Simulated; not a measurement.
Al₂Cu

Input file:

```
crystal:
  lattice:
    - [-2.004669332, 2.004669332, 2.9296]
    - [2.004669332, -2.004669332, 2.9296]
    - [2.004669332, 2.004669332, -2.9296]
  atoms:
    - { symbol: Al, position: [0.75, 0.25, 0.5] }
    - { symbol: Al, position: [0.25, 0.75, 0.5] }
    - { symbol: Cu, position: [0.5, 0.5, 0.0] }
basis:
  ecutwfc: 520.0
kpoints:
  mp_grid: { grid: [14, 14, 14] }
hamiltonian:
  xc: lda
  pseudopotentials: { kind: paw, paw: { folder: soft_1 } }
scf:
  occupations: { method: gaussian, width: 0.15 }
output:
  forces: true
  stress: true
  eigenvalues: true
  write_density: true
  write_potential: true
  elf: true
  volumetric_format: npy
```

Command:

```sh
dft run input.yaml --threads 2 --pin off --max-ram 4096MiB --backend cpu --events-out ev --progress --plain --runs-dir out
```

Below, planes, directions and counts refer to the conventional cell (a = 4.01 Å, b = 4.01 Å, c = 5.86 Å, α = 90.00°, β = 90.00°, γ = 90.00°).

Space group I4/mmm; a point of a scan over the structure, not its minimum; a structure from a database of computed crystals, not necessarily the ambient phase; computed pressure about −3 GPa in this cell; computed without spin polarisation; PAW files of the earlier set (soft_1).

Theory: DFT LDA, scalar-relativistic, plane waves, PAW.

The density is the valence pseudo-density of a PAW calculation; it isn't the true density close to the nuclei.

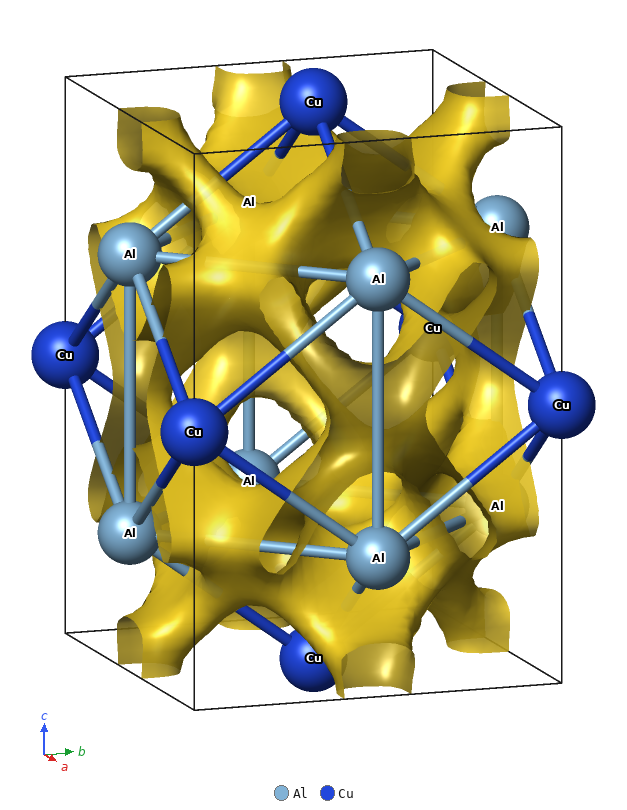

Figure 1. Isosurface of the electron localisation function at 0.55 (yellow), seen slightly off an axis. Core shells and regions of very low density are left out. Sticks mark near contacts.

Q: Identify the bonds, lone pairs and shells in this picture.

A: At this value the surface marks out one network that runs through the whole crystal, counted in one cell of 6 atoms. Any copies at cell faces, edges or corners count once.


Al–Cu (2.48 Å): the ELF peaks at about 0.70 between the atoms. Al–Al (2.84 Å): the ELF peaks at about 0.65 between the atoms.

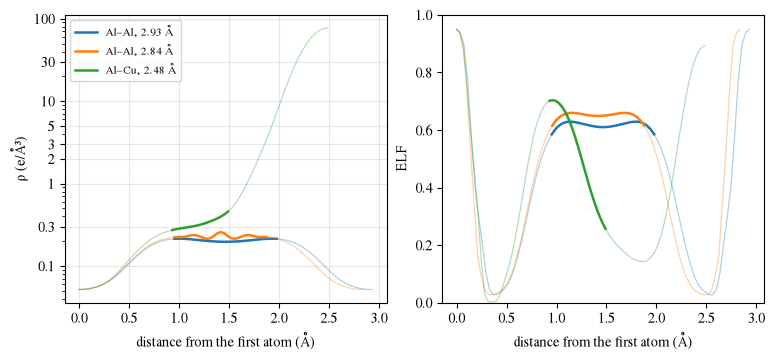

Figure 2. Valence electron density and electron localisation function along straight lines between neighbouring atoms. Thin, pale parts lie inside the atomic spheres.

Q: Compare the contacts.

A: Al–Al (2.93 Å): the density is about 0.2 e/Å³ at the midpoint; the ELF peaks at about 0.65 between the atoms.
Al–Al (2.84 Å): ρ is about 0.26 e/Å³ halfway; the ELF peaks at about 0.65 between the atoms.
Al–Cu (2.48 Å): the density is about 0.32 e/Å³ at the midpoint; the ELF peaks at about 0.70 between the atoms.

Q: Metal or insulator at this level of theory?

A: It is metallic or semimetallic at this level of theory: no gap opens.

Run time: the LDA single point behind this (3 atoms in its input) needed 19 s (wall time) on 2 threads of Arm Neoverse N1, with a peak memory of 0.48 GiB. The host was shared with other jobs. The program was a development build.
